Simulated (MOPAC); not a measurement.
# C6H6O (phenol) at MNDO

We compute a geometry optimisation of C6H6O (phenol). 

Program for the calculation: MOPAC 23.2.5.

2 further runs of the same task are left out: 2 set aside as unsound or not needed.

**The experiment to reproduce.**

From CRC Handbook of Chemistry and Physics, for the gas at 298.15 K: heat of formation -23 kcal/mol.

The results are compared with them further down.

## 1. The molecule

C6H6O has 13 atoms, charge 0, and is taken as a singlet. SMILES: `Oc1ccccc1`. All atoms were displaced at random from a relaxed shape. The run starts from this shape.

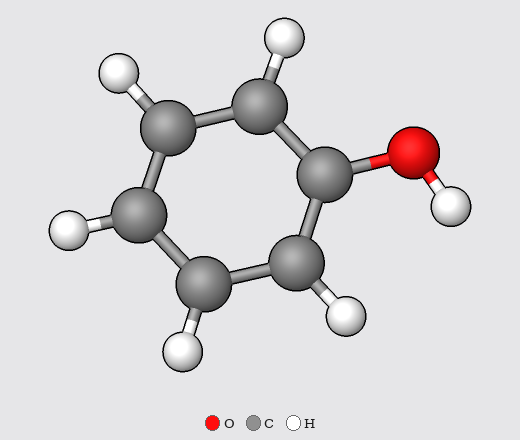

The structure, seen from a chosen angle (oxygen red, carbon grey, hydrogen white).

## 2. A structure relaxation at MNDO

File input.mop:

```
MNDO GRADIENTS EF CYCLES=300 DISP MULLIK GNORM=0.05 AUX(PRECISION=6) T=10M THREADS=1
C6H6O
Oc1ccccc1
O      0.029789    -2.131890     1.270776
C      0.031233    -0.970457     0.590231
C      1.240049    -0.514853     0.042716
C      1.255212     0.677165    -0.658318
C      0.113450     1.419225    -0.866741
C     -1.105440     0.945012    -0.360327
C     -1.132278    -0.243931     0.374535
H     -0.873089    -2.321161     1.596271
H      2.133644    -1.108577     0.236856
H      2.217828     1.008785    -1.072251
H      0.141519     2.316897    -1.418114
H     -1.998792     1.507247    -0.503532
H     -2.070986    -0.596896     0.771301
```

Started as:

```sh
$ mopac input.mop
```

input.out:

```text
MOPAC v23.2.5
MNDO CALCULATION RESULTS
[...]
 *  GNORM      - EXIT WHEN GRADIENT NORM DROPS BELOW 0.050
[...]
           Empirical Formula: C6 H6 O  =    13 atoms
      MOLECULAR POINT GROUP   :   Cs
[...]
 CYCLE:     1 TIME:   0.004 TIME LEFT: 10.00M  GRAD.:   110.767 HEAT: -21.81141
[...]
 CYCLE:    35 TIME:   0.004 TIME LEFT: 10.00M  GRAD.:     0.041 HEAT: -26.75980
[...]
     SCF FIELD WAS ACHIEVED
[...]
                              SUM =        -26.75980 KCAL/MOL = FINAL HEAT OF FORMATION
          TOTAL ENERGY            =      -1174.07203 EV
          ELECTRONIC ENERGY       =      -4454.88066 EV
          CORE-CORE REPULSION     =       3280.80863 EV
          COSMO AREA              =        130.25 SQUARE ANGSTROMS
          COSMO VOLUME            =        119.95 CUBIC ANGSTROMS
          GRADIENT NORM           =          0.04143          =       0.01149 PER ATOM
          IONIZATION POTENTIAL    =          8.888362 EV
          HOMO LUMO ENERGIES (EV) =         -8.888  0.246
          NO. OF FILLED LEVELS    =         18
          MOLECULAR WEIGHT        =         94.1128         POINT GROUP:  Cs
[...]
                             CARTESIAN COORDINATES
   1    O        0.039258772    -2.151049800     1.287172361
   2    C        0.015171311    -0.985613594     0.589073537
   3    C        1.252167111    -0.523209031     0.059240318
   4    C        1.284764119     0.675306334    -0.669091194
   5    C        0.110218714     1.421382562    -0.879270521
   6    C       -1.110354765     0.963909873    -0.356235530
   7    C       -1.170498263    -0.233246141     0.376307154
   8    H       -0.815272034    -2.404912627     1.609100893
   9    H        2.170852519    -1.089572088     0.213168581
  10    H        2.232160020     1.031350829    -1.076608792
  11    H        0.148420017     2.351081459    -1.446699212
  12    H       -2.022206079     1.540469023    -0.518415802
  13    H       -2.129902586    -0.567771082     0.771812172
[...]
              NET ATOMIC CHARGES AND DIPOLE CONTRIBUTIONS
  ATOM NO.   TYPE          CHARGE      No. of ELECS.   s-Pop       p-Pop
    1          O          -0.248436        6.2484     1.80582     4.44261
    2          C           0.109088        3.8909     1.19586     2.69505
    3          C          -0.085940        4.0859     1.20697     2.87897
    4          C          -0.027448        4.0274     1.20952     2.81793
    5          C          -0.096193        4.0962     1.20888     2.88731
    6          C          -0.018866        4.0189     1.20775     2.81111
    7          C          -0.143350        4.1433     1.20899     2.93436
    8          H           0.192640        0.8074     0.80736
    9          H           0.075799        0.9242     0.92420
   10          H           0.060549        0.9395     0.93945
   11          H           0.061900        0.9381     0.93810
   12          H           0.059138        0.9409     0.94086
[...]
 DIPOLE           X         Y         Z       TOTAL
 POINT-CHG.    -0.340     0.242    -0.082     0.425
 HYBRID        -0.772     0.104     0.091     0.784
 SUM           -1.112     0.346     0.009     1.165
[...]
 * JOB ENDED NORMALLY *
[...]
```

Run time: 0.16 s. Hardware: 1 thread of Arm Neoverse N1, shared host.

Steps, from the record of the run:

| step | energy from the first frame kept (eV) | largest force (eV/Å) |
| --- | --- | --- |
| 0 | 0.0000 | 2.2379 |
| 2 | -0.0855 | 2.9336 |
| 4 | -0.1671 | 1.5848 |
| 6 | -0.1900 | 0.9436 |
| 8 | -0.2077 | 0.2673 |
| 10 | -0.2108 | 0.1250 |
| 12 | -0.2124 | 0.2468 |
| 14 | -0.2138 | 0.1010 |
| 16 | -0.2143 | 0.0355 |
| 18 | -0.2145 | 0.0194 |
| 20 | -0.2146 | 0.0102 |
| 22 | -0.2146 | 0.0059 |
| 24 | -0.2146 | 0.0069 |
| 26 | -0.2146 | 0.0037 |
| 28 | -0.2146 | 0.0026 |
| 30 | -0.2146 | 0.0012 |
| 32 | -0.2146 | 0.0012 |
| 34 | -0.2146 | 0.0009 |

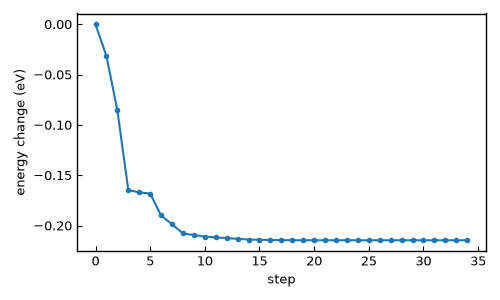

Energy along the run.

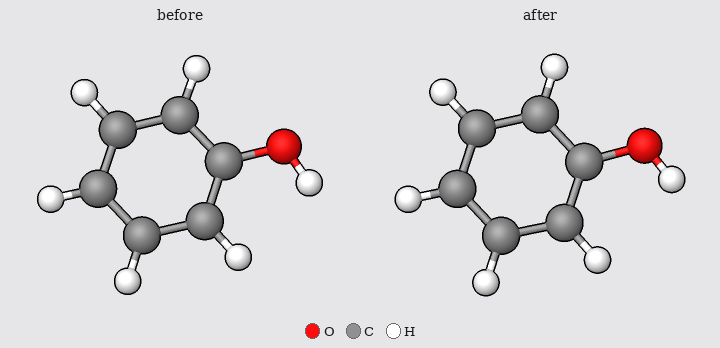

Before and after, at one scale.

After the run. Bond lengths: O1–C2 1.359 Å, C2–C3 1.423 Å, C3–C4 1.403 Å, C4–C5 1.407 Å, C5–C6 1.405 Å, C2–C7 1.420 Å, C6–C7 1.405 Å, O1–H8 0.948 Å, C3–H9 1.090 Å, C4–H10 1.091 Å, C5–H11 1.090 Å, C6–H12 1.091 Å, C7–H13 1.090 Å. Some angles: O1–C2–C3 117.0°, O1–C2–C7 123.1°, C3–C2–C7 119.9°, C2–C3–C4 119.4°, C3–C4–C5 120.7°, C4–C5–C6 119.8°, C5–C6–C7 120.6°, C2–C7–C6 119.6°, C2–O1–H8 112.8°, C2–C3–H9 120.7°.

## 3. Results

At MNDO:

```
               quantity           value
total energy at the end    -43.14635 Eh
          dipole moment          1.16 D
            HOMO energy        -8.89 eV
            LUMO energy         0.25 eV
          HOMO–LUMO gap         9.13 eV
      heat of formation  -26.8 kcal/mol
```

In words: At the final geometry: Bond lengths: O1–C2 1.359 Å, C2–C3 1.423 Å, C3–C4 1.403 Å, C4–C5 1.407 Å, C5–C6 1.405 Å, C2–C7 1.420 Å, C6–C7 1.405 Å, O1–H8 0.948 Å, C3–H9 1.090 Å, C4–H10 1.091 Å, C5–H11 1.090 Å, C6–H12 1.091 Å, C7–H13 1.090 Å. Some angles: O1–C2–C3 117.0°, O1–C2–C7 123.1°, C3–C2–C7 119.9°, C2–C3–C4 119.4°, C3–C4–C5 120.7°, C4–C5–C6 119.8°, C5–C6–C7 120.6°, C2–C7–C6 119.6°, C2–O1–H8 112.8°, C2–C3–H9 120.7°. The optimisation took 34 steps and changed the energy by -0.215 eV. The measured heat of formation at 298 K is -23.0 kcal/mol (CRC Handbook of Chemistry and Physics); the method is off by -3.7 kcal/mol.
